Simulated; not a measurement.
C₂H₁₀N₂Si: molecular dynamics (part 1 of 2)

The run: molecular dynamics of C₂H₁₀N₂Si, SMILES CN([SiH3])CN. Method and program: RKS PBE-d3bjatm/6-31G*.

The geometry comes from this level: PBE0-D4/def2-TZVP. Figures and captions count atoms from 1; the log counts them from 0 in places.

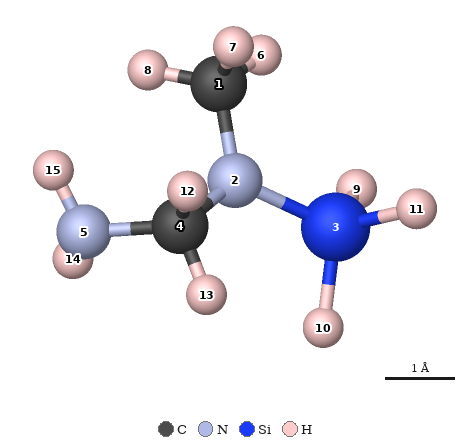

*The starting structure (ball-and-stick view, seen at a tilt; atoms are numbered from 1 in the order of the input).*

Bond lengths as drawn: C–H 1.09 to 1.10 Å, C–N 1.44 to 1.45 Å, H–N 1.01 Å, H–Si 1.49 to 1.50 Å and N–Si 1.72 Å.

The input:
```yaml
crystal:
  periodic: [false, false, false]
  atoms:
    - {symbol: C, position_ang: [-1.149999, 0.795069, 0.531377]}
    - {symbol: N, position_ang: [0.096260, 0.160529, 0.171165]}
    - {symbol: Si, position_ang: [1.539434, 0.527138, 1.030674]}
    - {symbol: C, position_ang: [-0.045537, -1.086422, -0.560153]}
    - {symbol: N, position_ang: [-0.574911, -0.984052, -1.896656]}
    - {symbol: H, position_ang: [-0.963121, 1.733449, 1.057863]}
    - {symbol: H, position_ang: [-1.769849, 0.161395, 1.183476]}
    - {symbol: H, position_ang: [-1.742100, 1.040944, -0.357460]}
    - {symbol: H, position_ang: [1.623900, 2.002662, 1.198703]}
    - {symbol: H, position_ang: [2.683598, 0.015019, 0.231896]}
    - {symbol: H, position_ang: [1.638929, -0.072997, 2.397774]}
    - {symbol: H, position_ang: [-0.694140, -1.781890, -0.008009]}
    - {symbol: H, position_ang: [0.942588, -1.551712, -0.621191]}
    - {symbol: H, position_ang: [-0.058476, -0.298379, -2.433750]}
    - {symbol: H, position_ang: [-1.548475, -0.711553, -1.896310]}
basis:
  gaussian: {orbitals: "6-31G*"}
hamiltonian: {xc: {name: PBE}, dispersion: d3bjatm}
md: {timestep: 0.5 fs, n_steps: 20, ensemble: nvt_nose_hoover, temperature: 1500, initial_velocities: maxwell_boltzmann, seed: 851}
```

Machine: 4 threads of Intel Xeon, 15 GiB of memory available, shared host.

Run as:
```bash
dft run in.yaml --threads 4 --pin off --events-out ev --progress --plain --max-ram 10444MiB
```

What the program printed:
```
Functional definition: PBE
  name "PBE"
  cite "Perdew, Burke & Ernzerhof, Phys. Rev. Lett. 77, 3865 (1996) doi:10.1103/PhysRevLett.77.3865"
  parent pbe
  parameter kappa = 0.804
  parameter beta = 0.06672455060314922
  exchange = pbe_x(kappa = kappa, mu = beta*pi^2/3)
  correlation = pbe_c(beta = beta)
1348 factors; their error is unknown
mean field evaluation 1: about -13071.3438 eV, gradient 7.3e1 eV
mean field evaluation 2: about -13031.6177 eV, gradient 1.4e2 eV
mean field evaluation 4: about -13082.7311 eV, gradient 1.1e1 eV
mean field evaluation 8: about -13082.9783 eV, gradient 2.8e-1 eV
mean field evaluation 16: about -13082.8785 eV, gradient 2.6e-4 eV
mean field -13082.87852805 eV, -480.7869180123 hartree, gradient 3.6e-5 eV, S^2 0.000000; 0 other end points of the search recorded, 0 dependent functions left out
the calculation of the forces begins
reference -13082.87856127 eV, -480.7869192331 hartree; 25, 25 occupied and 74, 74 virtual orbitals, 1348 factors
md step     0: t =     0.00 fs  T =  1500.0 K  F+E_penalty+E_count = -13083.20923462 eV  E_kin = 2.520570 eV  conserved = -13080.68866464 eV  (28 SCF iters)
these checks for a lower state are left out or cut short: starts, cluster_reference, orbital_swaps, neighbouring_geometries, increment
1348 factors; their error is unknown
mean field -13082.77927328 eV, -480.7832704667 hartree, gradient 1.0e-5 eV, S^2 0.000000; 0 other end points of the search recorded, 0 dependent functions left out
[... from here on the field's lines of each further geometry are left out, up to the last ...]
md step     1: t =     0.50 fs  T =  1442.4 K  F+E_penalty+E_count = -13083.10947063 eV  E_kin = 2.423702 eV  conserved = -13080.68576956 eV  (30 SCF iters, 3 dispersion substeps)
md step     2: t =     1.00 fs  T =  1303.9 K  F+E_penalty+E_count = -13082.87109046 eV  E_kin = 2.191106 eV  conserved = -13080.67999045 eV  (30 SCF iters, 3 dispersion substeps)
md step     3: t =     1.50 fs  T =  1135.0 K  F+E_penalty+E_count = -13082.58091503 eV  E_kin = 1.907180 eV  conserved = -13080.67375971 eV  (30 SCF iters, 3 dispersion substeps)
md step     4: t =     2.00 fs  T =   989.4 K  F+E_penalty+E_count = -13082.33261118 eV  E_kin = 1.662576 eV  conserved = -13080.67009683 eV  (30 SCF iters, 3 dispersion substeps)
md step     5: t =     2.50 fs  T =   899.7 K  F+E_penalty+E_count = -13082.18197968 eV  E_kin = 1.511793 eV  conserved = -13080.67030851 eV  (31 SCF iters, 3 dispersion substeps)
md step     6: t =     3.00 fs  T =   865.6 K  F+E_penalty+E_count = -13082.12731820 eV  E_kin = 1.454543 eV  conserved = -13080.67298325 eV  (30 SCF iters, 3 dispersion substeps)
md step     7: t =     3.50 fs  T =   864.8 K  F+E_penalty+E_count = -13082.12860172 eV  E_kin = 1.453234 eV  conserved = -13080.67569048 eV  (30 SCF iters, 3 dispersion substeps)
md step     8: t =     4.00 fs  T =   872.5 K  F+E_penalty+E_count = -13082.14274060 eV  E_kin = 1.466193 eV  conserved = -13080.67701598 eV  (30 SCF iters, 3 dispersion substeps)
md step     9: t =     4.50 fs  T =   874.5 K  F+E_penalty+E_count = -13082.14580191 eV  E_kin = 1.469463 eV  conserved = -13080.67698444 eV  (31 SCF iters, 3 dispersion substeps)
md step    10: t =     5.00 fs  T =   868.2 K  F+E_penalty+E_count = -13082.13440829 eV  E_kin = 1.458905 eV  conserved = -13080.67635634 eV  (30 SCF iters, 3 dispersion substeps)
md step    11: t =     5.50 fs  T =   857.3 K  F+E_penalty+E_count = -13082.11539774 eV  E_kin = 1.440574 eV  conserved = -13080.67591331 eV  (30 SCF iters, 3 dispersion substeps)
md step    12: t =     6.00 fs  T =   844.8 K  F+E_penalty+E_count = -13082.09436956 eV  E_kin = 1.419596 eV  conserved = -13080.67612672 eV  (31 SCF iters, 3 dispersion substeps)
md step    13: t =     6.50 fs  T =   829.1 K  F+E_penalty+E_count = -13082.06864131 eV  E_kin = 1.393220 eV  conserved = -13080.67706458 eV  (31 SCF iters, 3 dispersion substeps)
md step    14: t =     7.00 fs  T =   803.5 K  F+E_penalty+E_count = -13082.02647448 eV  E_kin = 1.350117 eV  conserved = -13080.67831485 eV  (31 SCF iters, 3 dispersion substeps)
md step    15: t =     7.50 fs  T =   760.0 K  F+E_penalty+E_count = -13081.95371211 eV  E_kin = 1.277074 eV  conserved = -13080.67892646 eV  (31 SCF iters, 3 dispersion substeps)
md step    16: t =     8.00 fs  T =   697.9 K  F+E_penalty+E_count = -13081.84792571 eV  E_kin = 1.172775 eV  conserved = -13080.67777814 eV  (30 SCF iters, 3 dispersion substeps)
md step    17: t =     8.50 fs  T =   631.8 K  F+E_penalty+E_count = -13081.73346623 eV  E_kin = 1.061652 eV  conserved = -13080.67478068 eV  (30 SCF iters, 3 dispersion substeps)
md step    18: t =     9.00 fs  T =   590.0 K  F+E_penalty+E_count = -13081.66004622 eV  E_kin = 0.991410 eV  conserved = -13080.67194417 eV  (29 SCF iters, 3 dispersion substeps)
md step    19: t =     9.50 fs  T =   597.6 K  F+E_penalty+E_count = -13081.67240924 eV  E_kin = 1.004212 eV  conserved = -13080.67186778 eV  (31 SCF iters, 3 dispersion substeps)
the calculation of the forces begins
reference -13081.45350180 eV, -480.7345492636 hartree; 25, 25 occupied and 74, 74 virtual orbitals, 1348 factors
1348 factors; their error is unknown
mean field evaluation 192: about -13081.4532 eV, gradient 3.7e-1 eV
mean field -13081.45346708 eV, -480.7345479875 hartree, gradient 3.4e-5 eV, S^2 0.000000; 1 other end points of the search recorded, 0 dependent functions left out
the calculation of the forces begins
reference -13081.45350180 eV, -480.7345492635 hartree; 25, 25 occupied and 74, 74 virtual orbitals, 1348 factors
md step    20: t =    10.00 fs  T =   656.6 K  F+E_penalty+E_count = -13081.77383049 eV  E_kin = 1.103299 eV  conserved = -13080.67461657 eV  (30 SCF iters, 3 dispersion substeps)
```

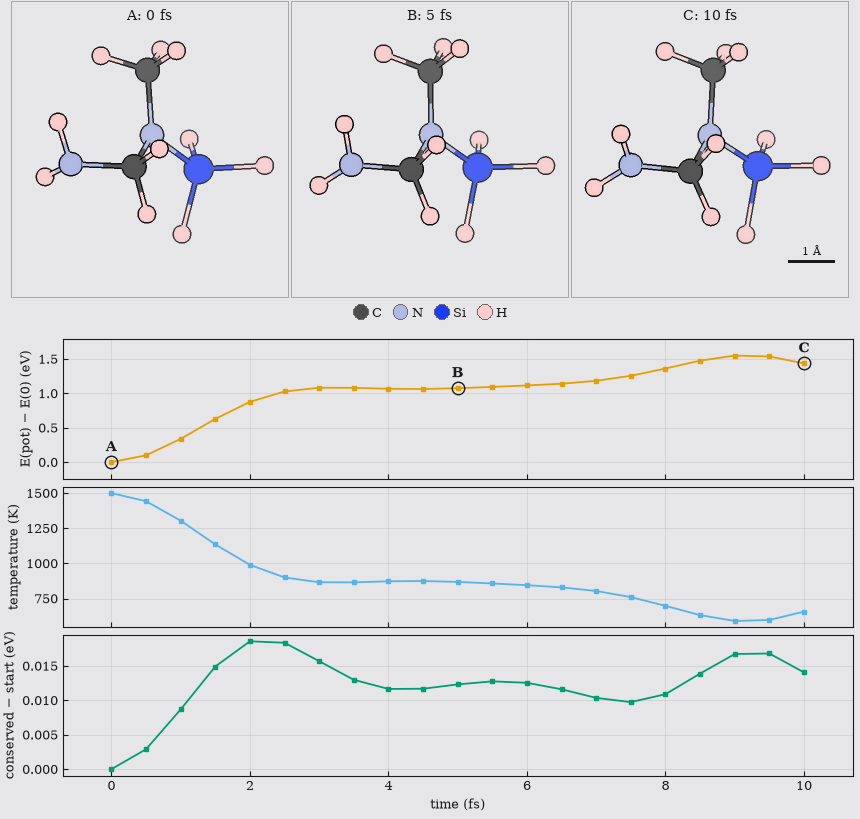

*Frames of the molecular dynamics (ball-and-stick, seen at a tilt) above the curves, on which the letters mark them.*

The trajectory kept here has 21 frames over 10 fs. The temperature starts at 1500 K, ranges from 590 to 1500 K and averages 740 K over the second half. The potential energy ends 1.435 eV above its first value. The conserved quantity stays within 0.019 eV. After an unweighted best fit of the last frame on the first, the root-mean-square displacement is 0.25 Å, and H14 has moved furthest (0.52 Å).

```
Total energy: -13081.77386522 eV, -480.7463224019 hartree
Atom 0 at    -1.063790     0.856977     0.664646 Å, force    -0.840631    -1.537916    -6.161947 eV/Å
Atom 1 at     0.112527     0.215794     0.133029 Å, force     0.309670    -1.038565    -1.238517 eV/Å
Atom 2 at     1.484900     0.557708     1.042072 Å, force     2.373734    -0.725909     1.089703 eV/Å
Atom 3 at    -0.018601    -1.159999    -0.676756 Å, force    -1.571815     0.975805     3.644680 eV/Å
Atom 4 at    -0.582340    -1.016536    -1.910570 Å, force     1.651703     0.062056    -1.771528 eV/Å
Atom 5 at    -0.853204     1.700845     1.146771 Å, force     1.205532     3.948074     2.418250 eV/Å
Atom 6 at    -1.662161     0.261863     1.233393 Å, force    -1.985315    -2.295884     2.251447 eV/Å
Atom 7 at    -1.722757     1.194408    -0.222886 Å, force     0.432630    -0.280405     0.854575 eV/Å
Atom 8 at     1.775226     1.978010     1.565317 Å, force    -0.437721    -0.357788    -0.537249 eV/Å
Atom 9 at     2.743066     0.034552     0.321424 Å, force    -0.447600     0.334887     0.084102 eV/Å
Atom 10 at     1.477035    -0.289619     2.297617 Å, force     0.128642     0.149902     0.282835 eV/Å
Atom 11 at    -0.835253    -1.728812    -0.048350 Å, force     1.428530     0.550727    -0.737631 eV/Å
Atom 12 at     0.925253    -1.726179    -0.572553 Å, force     0.118926     0.432439    -0.232442 eV/Å
Atom 13 at    -0.160847    -0.740658    -2.791608 Å, force     0.533918     0.140314     0.379150 eV/Å
Atom 14 at    -1.525095    -1.176728    -1.969018 Å, force    -2.900203    -0.357738    -0.325428 eV/Å
Dipole moment:    -0.436124    -0.154404    -0.393074 e Å
```

Trajectory as extended XYZ (Å, eV, eV/Å), 21 frames, from step=0 to step=20:
```
15
Properties=species:S:1:pos:R:3:forces:R:3 step=0 time_fs=0.0 energy=-13083.20924 temperature=1500.0
C    -1.1500    0.7951    0.5314   -0.0402   0.0515   0.0623
N     0.0963    0.1605    0.1712   -0.0273   0.1724  -0.1578
Si    1.5394    0.5271    1.0307    0.2222   0.0424   0.2156
C    -0.0455   -1.0864   -0.5602   -0.0232  -0.0603  -0.1129
N    -0.5749   -0.9841   -1.8967    0.0628  -0.6573  -0.1835
H    -0.9631    1.7334    1.0579    0.0515   0.3133   0.1672
H    -1.7698    0.1614    1.1835   -0.2313  -0.2086   0.2256
H    -1.7421    1.0409   -0.3575   -0.2151   0.0580  -0.3299
H     1.6239    2.0027    1.1987    0.0387   0.2571   0.0396
H     2.6836    0.0150    0.2319    0.2057  -0.0847  -0.1277
H     1.6389   -0.0730    2.3978    0.0945  -0.0823   0.2802
H    -0.6941   -1.7819   -0.0080   -0.2272  -0.2495   0.1758
H     0.9426   -1.5517   -0.6212    0.3375  -0.1580  -0.0258
H    -0.0585   -0.2984   -2.4337    0.2749   0.4069  -0.2470
H    -1.5485   -0.7116   -1.8963   -0.5233   0.1992   0.0183
15
Properties=species:S:1:pos:R:3:forces:R:3 step=1 time_fs=0.5 energy=-13083.10947 temperature=1442.4
C    -1.1432    0.7963    0.5346   -0.1107   0.4950   1.5399
N     0.0963    0.1644    0.1706    0.0855  -0.0123  -0.2922
Si    1.5360    0.5292    1.0300    0.2258  -0.1378   0.5057
C    -0.0457   -1.0929   -0.5682    0.4981   0.7995  -0.3467
N    -0.5761   -0.9845   -1.8953    1.5099  -0.7821  -0.4552
H    -0.9531    1.7736    1.0771   -0.1454  -0.8067  -0.3582
H    -1.7865    0.1462    1.1990    0.2821   0.3224  -0.2083
H    -1.7289    1.0460   -0.3336   -0.5818   0.1959  -0.8886
H     1.6342    1.9961    1.2203    0.0233   0.3473   0.0247
H     2.6806    0.0174    0.2431    0.2905  -0.1160  -0.2083
H     1.6294   -0.0912    2.4004    0.0851  -0.0032   0.1329
H    -0.6857   -1.7575   -0.0263   -0.8317  -0.8841   0.7003
H     0.9358   -1.5649   -0.6165    0.4720  -0.1581  -0.0401
H    -0.0480   -0.3175   -2.4617   -0.0859   0.1414   0.0255
H    -1.5325   -0.7521   -1.8829   -1.7168   0.5988  -0.1314
15
Properties=species:S:1:pos:R:3:forces:R:3 step=2 time_fs=1.0 energy=-13082.87109 temperature=1303.9
C    -1.1365    0.7976    0.5381   -0.1554   0.7587   2.7224
N     0.0963    0.1682    0.1699    0.1915  -0.1766  -0.4125
Si    1.5327    0.5312    1.0295    0.2433  -0.3010   0.7864
C    -0.0457   -1.0992   -0.5764    1.0917   1.6242  -0.6106
N    -0.5771   -0.9852   -1.8941    2.8802  -0.8068  -0.7763
H    -0.9435    1.8118    1.0955   -0.2804  -1.6415  -0.7312
H    -1.8026    0.1318    1.2140    0.7012   0.7447  -0.5437
H    -1.7170    1.0514   -0.3118   -0.9349   0.3367  -1.4045
H     1.6445    1.9905    1.2420    0.0075   0.4151   0.0091
H     2.6783    0.0195    0.2537    0.3633  -0.1423  -0.2797
H     1.6200   -0.1095    2.4034    0.0758   0.0777  -0.0128
H    -0.6793   -1.7352   -0.0430   -1.4658  -1.5155   1.2472
H     0.9301   -1.5785   -0.6120    0.5653  -0.1442  -0.0492
H    -0.0378   -0.3363   -2.4896   -0.4563  -0.1169   0.3212
H    -1.5206   -0.7912   -1.8699   -2.8271   0.8876  -0.2659
15
Properties=species:S:1:pos:R:3:forces:R:3 step=3 time_fs=1.5 energy=-13082.58092 temperature=1135.0
C    -1.1297    0.7990    0.5421   -0.2179   0.9071   3.5628
N     0.0963    0.1721    0.1692    0.2903  -0.3222  -0.5196
Si    1.5293    0.5332    1.0289    0.2799  -0.4427   1.0483
C    -0.0455   -1.1052   -0.5846    1.6514   2.3019  -0.8060
N    -0.5776   -0.9859   -1.8930    3.8148  -0.7203  -1.1045
H    -0.9346    1.8460    1.1122   -0.3646  -2.2303  -0.9775
H    -1.8169    0.1192    1.2278    1.0251   1.0594  -0.7852
H    -1.7075    1.0577   -0.2934   -1.2196   0.4550  -1.8002
H     1.6548    1.9858    1.2637   -0.0094   0.4569  -0.0085
H     2.6769    0.0212    0.2637    0.4195  -0.1612  -0.3385
H     1.6109   -0.1275    2.4063    0.0672   0.1575  -0.1505
H    -0.6764   -1.7165   -0.0566   -2.0175  -2.0333   1.7219
H     0.9258   -1.5925   -0.6075    0.6109  -0.1130  -0.0541
H    -0.0287   -0.3554   -2.5167   -0.7942  -0.3300   0.6019
H    -1.5154   -0.8282   -1.8575   -3.5360   1.0152  -0.3902
15
Properties=species:S:1:pos:R:3:forces:R:3 step=4 time_fs=2.0 energy=-13082.33261 temperature=989.4
C    -1.1231    0.8006    0.5469   -0.3520   1.0096   4.0350
N     0.0964    0.1758    0.1684    0.3828  -0.4513  -0.6152
Si    1.5260    0.5352    1.0285    0.3392  -0.5607   1.2844
C    -0.0450   -1.1107   -0.5931    2.0408   2.7147  -0.8165
N    -0.5774   -0.9868   -1.8921    4.0289  -0.5504  -1.3943
H    -0.9265    1.8750    1.1265   -0.4108  -2.6271  -1.1278
H    -1.8288    0.1091    1.2396    1.2649   1.2798  -0.9467
H    -1.7008    1.0651   -0.2793   -1.3809   0.5233  -2.0043
H     1.6651    1.9822    1.2854   -0.0283   0.4707  -0.0293
H     2.6764    0.0226    0.2729    0.4554  -0.1709  -0.3823
H     1.6019   -0.1452    2.4089    0.0597   0.2336  -0.2751
H    -0.6783   -1.7027   -0.0662   -2.3508  -2.3199   2.0123
H     0.9229   -1.6067   -0.6032    0.6076  -0.0629  -0.0567
H    -0.0214   -0.3753   -2.5423   -1.0679  -0.4777   0.8369
H    -1.5187   -0.8628   -1.8460   -3.5886   0.9891  -0.5204
15
Properties=species:S:1:pos:R:3:forces:R:3 step=5 time_fs=2.5 energy=-13082.18198 temperature=899.7
C    -1.1165    0.8025    0.5524   -0.5962   1.1185   4.1426
N     0.0966    0.1795    0.1675    0.4694  -0.5669  -0.7014
Si    1.5227    0.5371    1.0282    0.4236  -0.6546   1.4897
C    -0.0441   -1.1157   -0.6017    2.1509   2.7941  -0.5570
N    -0.5765   -0.9878   -1.8914    3.4782  -0.3681  -1.6115
H    -0.9194    1.8976    1.1381   -0.4299  -2.8802  -1.2084
H    -1.8377    0.1021    1.2492    1.4347   1.4222  -1.0436
H    -1.6974    1.0737   -0.2700   -1.3848   0.5218  -1.9780
H     1.6754    1.9797    1.3070   -0.0496   0.4566  -0.0540
H     2.6771    0.0235    0.2812    0.4683  -0.1699  -0.4093
H     1.5930   -0.1623    2.4108    0.0537   0.3041  -0.3832
H    -0.6858   -1.6944   -0.0709   -2.3629  -2.3047   2.0363
H     0.9215   -1.6210   -0.5991    0.5592   0.0058  -0.0595
H    -0.0167   -0.3963   -2.5660   -1.2586  -0.5541   1.0059
H    -1.5306   -0.8950   -1.8357   -2.9562   0.8754  -0.6686
15
Properties=species:S:1:pos:R:3:forces:R:3 step=6 time_fs=3.0 energy=-13082.12732 temperature=865.6
C    -1.1100    0.8045    0.5588   -0.9539   1.2586   3.9293
N     0.0969    0.1831    0.1664    0.5493  -0.6720  -0.7809
Si    1.5195    0.5390    1.0280    0.5337  -0.7260   1.6613
C    -0.0427   -1.1201   -0.6104    1.9586   2.5614  -0.0207
N    -0.5751   -0.9888   -1.8910    2.3724  -0.2489  -1.7443
H    -0.9133    1.9134    1.1468   -0.4296  -3.0255  -1.2381
H    -1.8431    0.0984    1.2563    1.5468   1.5011  -1.0891
H    -1.6974    1.0836   -0.2654   -1.2323   0.4467  -1.7324
H     1.6855    1.9783    1.3285   -0.0738   0.4168  -0.0833
H     2.6789    0.0241    0.2885    0.4572  -0.1577  -0.4192
H     1.5843   -0.1787    2.4118    0.0495   0.3674  -0.4724
H    -0.6990   -1.6917   -0.0708   -2.0398  -2.0047   1.7871
H     0.9214   -1.6354   -0.5950    0.4728   0.0904  -0.0647
H    -0.0151   -0.4187   -2.5872   -1.3583  -0.5625   1.0968
H    -1.5496   -0.9251   -1.8271   -1.8526   0.7549  -0.8295
```

Time and hardware: the run behind this (15 atoms in its input) took 14 s on 4 threads of Intel Xeon 6975P-C. The machine was shared, so the time is rough. The program was a development build.
